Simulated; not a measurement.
Run report: PH$_{3}$, geometry relaxation

PH$_{3}$, computed with RKS PBE0-D4/def2-TZVP.

Figures and captions count atoms from 1; the log counts them from 0 in places.

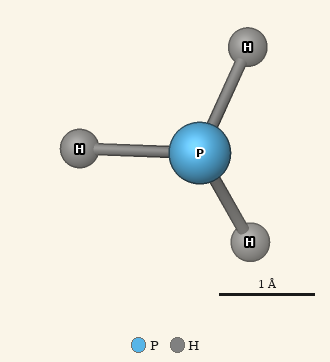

**Figure 1.** The input geometry (ball-and-stick view, seen on its broad side). Bond lengths as drawn: H–P 1.42 Å.

Results in brief:

| quantity | value |
| --- | --- |
| outcome | converged |
| total energy | −9333.9657 eV |
| mean-field energy | −9333.9418 eV |
| dispersion energy | −0.0239 eV |
| SCF solution under orbital rotations | stable |
| largest force (length of the vector) at the end | 0.005 eV/Å |
| dipole moment | 0.70 D |
| hardware | 4 threads of Arm Neoverse V1, 23 GiB of memory available, shared host |
| wall time | 0.95 s (CPU time 2.9 s) |
| peak memory | 0.44 GiB |

Input:
```yaml
crystal:
  periodic: [false, false, false]
  atoms:
    - {symbol: P, position_ang: [0.374208, 0.030686, -1.765086]}
    - {symbol: H, position_ang: [0.752943, 0.068293, -3.134168]}
    - {symbol: H, position_ang: [-0.892674, 0.620154, -2.009341]}
    - {symbol: H, position_ang: [-0.131069, -1.292099, -1.851508]}
basis:
  gaussian: {orbitals: def2-TZVP}
hamiltonian: {xc: pbe0, dispersion: d4}
relax: {f_tol: 0.005, max_steps: 200}
```

Launch command:
```bash
dft run in.yaml --threads 4 --pin off --events-out ev --progress --plain --max-ram 9574MiB
```

Output:
```
Functional definition: PBE0
  name "PBE0"
  cite "Adamo & Barone, J. Chem. Phys. 110, 6158 (1999) doi:10.1063/1.478522"
  cite "Perdew, Burke & Ernzerhof, Phys. Rev. Lett. 77, 3865 (1996) doi:10.1103/PhysRevLett.77.3865"
  parent pbe
  parameter a = 0.25
  parameter kappa = 0.804
  parameter beta = 0.06672455060314922
  exchange = (1 - a)*pbe_x(kappa = kappa, mu = beta*pi^2/3) + a*exact_x
  correlation = pbe_c(beta = beta)
414 factors; their error is unknown
mean field evaluation 1: about -9333.5460 eV, gradient 1.1e1 eV
mean field evaluation 2: about -9333.7808 eV, gradient 8.0e0 eV
mean field evaluation 4: about -9333.9333 eV, gradient 2.2e-1 eV
mean field evaluation 8: about -9333.9415 eV, gradient 9.1e-4 eV
mean field -9333.94151817 eV, -343.0160240199 hartree, gradient 5.1e-5 eV, S^2 0.000000; 0 other end points of the search recorded, 0 dependent functions left out
the calculation of the forces begins
reference -9333.94154055 eV, -343.0160248425 hartree; 9, 9 occupied and 46, 46 virtual orbitals, 414 factors
relax step   1: F+E_penalty+E_count = -9333.96537380 eV  Δ(F+E_penalty+E_count) = +0.000e0 eV  max|allowed force component| = 6.495e-2 eV/Å  Δτ_max = 0.0000 Å  (20 SCF iters, accepted)
these checks for a lower state are left out or cut short: starts, cluster_reference, orbital_swaps, neighbouring_geometries, increment
414 factors; their error is unknown
mean field evaluation 16: about -9333.9418 eV, gradient 1.5e-5 eV
mean field -9333.94177749 eV, -343.0160335498 hartree, gradient 1.9e-5 eV, S^2 0.000000; 0 other end points of the search recorded, 0 dependent functions left out
the calculation of the forces begins
reference -9333.94179988 eV, -343.0160343726 hartree; 9, 9 occupied and 46, 46 virtual orbitals, 414 factors
relax step   2: F+E_penalty+E_count = -9333.96564065 eV  Δ(F+E_penalty+E_count) = -2.669e-4 eV  max|allowed force component| = 1.274e-2 eV/Å  Δτ_max = 0.0061 Å  (24 SCF iters, accepted)
these checks for a lower state are left out or cut short: starts, cluster_reference, orbital_swaps, neighbouring_geometries, increment
414 factors; their error is unknown
mean field -9333.94176143 eV, -343.0160329597 hartree, gradient 7.0e-5 eV, S^2 0.000000; 0 other end points of the search recorded, 0 dependent functions left out
the calculation of the forces begins
reference -9333.94178383 eV, -343.0160337828 hartree; 9, 9 occupied and 46, 46 virtual orbitals, 414 factors
relax step   3: F+E_penalty+E_count = -9333.96562638 eV  Δ(F+E_penalty+E_count) = +1.427e-5 eV  max|allowed force component| = 3.672e-2 eV/Å  Δτ_max = 0.0010 Å  (17 SCF iters, rejected (line search))
these checks for a lower state are left out or cut short: starts, cluster_reference, orbital_swaps, neighbouring_geometries, increment
414 factors; their error is unknown
mean field -9333.94179153 eV, -343.0160340657 hartree, gradient 3.8e-5 eV, S^2 0.000000; 0 other end points of the search recorded, 0 dependent functions left out
the calculation of the forces begins
reference -9333.94181392 eV, -343.0160348886 hartree; 9, 9 occupied and 46, 46 virtual orbitals, 414 factors
relax step   4: F+E_penalty+E_count = -9333.96565456 eV  Δ(F+E_penalty+E_count) = -1.391e-5 eV  max|allowed force component| = 4.740e-3 eV/Å  Δτ_max = 0.0005 Å  (16 SCF iters, accepted)
414 factors; their error is unknown
mean field evaluation 32: about -9333.9327 eV, gradient 7.3e-1 eV
```

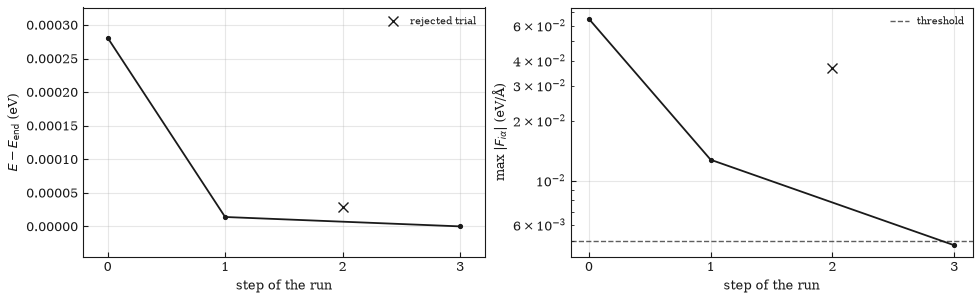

**Figure 2.** Progress of the relaxation, step by step (the first geometry is step 0 here and step 1 in the log). The atom that moves furthest after the best rigid fit is H2 (0.006 Å). Largest moves by element: H 0.006 Å, P 0.005 Å. After 3 geometry steps the energy has fallen by next to nothing (0.0 eV). Largest force component: 0.065 eV/Å at the start, 0.0047 eV/Å at the end. The line search rejected the trial step at point 2 (counted from 0) and went back. (Atoms are counted from 1 in the order of the input.)

```
mean field -9333.94179153 eV, -343.0160340657 hartree, gradient 3.8e-5 eV, S^2 0.000000; 1 other end points of the search recorded, 0 dependent functions left out
the calculation of the forces begins
reference -9333.94181392 eV, -343.0160348886 hartree; 9, 9 occupied and 46, 46 virtual orbitals, 414 factors
Total energy: -9333.96567696 eV, -343.0169118389 hartree
Atom 0 at     0.377224     0.032079    -1.761562 Å, force     0.001790     0.000207    -0.004740 eV/Å
Atom 1 at     0.748047     0.066654    -3.131612 Å, force     0.003703     0.001335     0.000124 eV/Å
Atom 2 at    -0.891025     0.618537    -2.012300 Å, force    -0.004161     0.002408     0.002113 eV/Å
Atom 3 at    -0.130839    -1.290235    -1.854629 Å, force    -0.001331    -0.003950     0.002502 eV/Å
Dipole moment:    -0.087788    -0.043791    -0.106879 e Å
```

Trajectory as extended XYZ (Å, eV, eV/Å), 4 frames, from step=1 to step=4:
```
4
Properties=species:S:1:pos:R:3:forces:R:3 step=1 energy=-9333.96537
P     0.3742    0.0307   -1.7651    0.0650   0.0247   0.0214
H     0.7529    0.0683   -3.1342   -0.0325  -0.0104   0.0242
H    -0.8927    0.6202   -2.0093   -0.0196  -0.0012  -0.0239
H    -0.1311   -1.2921   -1.8515   -0.0129  -0.0131  -0.0218
4
Properties=species:S:1:pos:R:3:forces:R:3 step=2 energy=-9333.96564
P     0.3771    0.0321   -1.7612    0.0127   0.0034  -0.0115
H     0.7477    0.0665   -3.1316    0.0047   0.0021   0.0054
H    -0.8907    0.6183   -2.0125   -0.0127   0.0061   0.0024
H    -0.1307   -1.2899   -1.8549   -0.0047  -0.0117   0.0037
4
Properties=species:S:1:pos:R:3:forces:R:3 step=3 energy=-9333.96563 accepted=F
P     0.3775    0.0322   -1.7609   -0.0117  -0.0082  -0.0367
H     0.7483    0.0667   -3.1323   -0.0021   0.0012   0.0264
H    -0.8914    0.6189   -2.0123    0.0096  -0.0043   0.0058
H    -0.1309   -1.2908   -1.8546    0.0041   0.0114   0.0045
4
Properties=species:S:1:pos:R:3:forces:R:3 step=4 energy=-9333.96565
P     0.3772    0.0321   -1.7616    0.0018   0.0002  -0.0047
H     0.7480    0.0667   -3.1316    0.0037   0.0013   0.0001
H    -0.8910    0.6185   -2.0123   -0.0042   0.0024   0.0021
H    -0.1308   -1.2902   -1.8546   -0.0013  -0.0040   0.0025
```

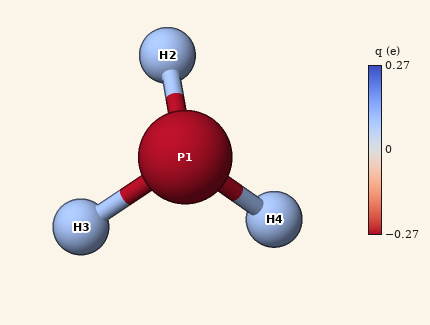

**Figure 3.** Mulliken charges, as the colour of each atom (ball-and-stick view, seen at a tilt; atoms are numbered from 1 in the order of the input; Mulliken charges depend strongly on the basis). By element: P −0.26 and H +0.09 e.
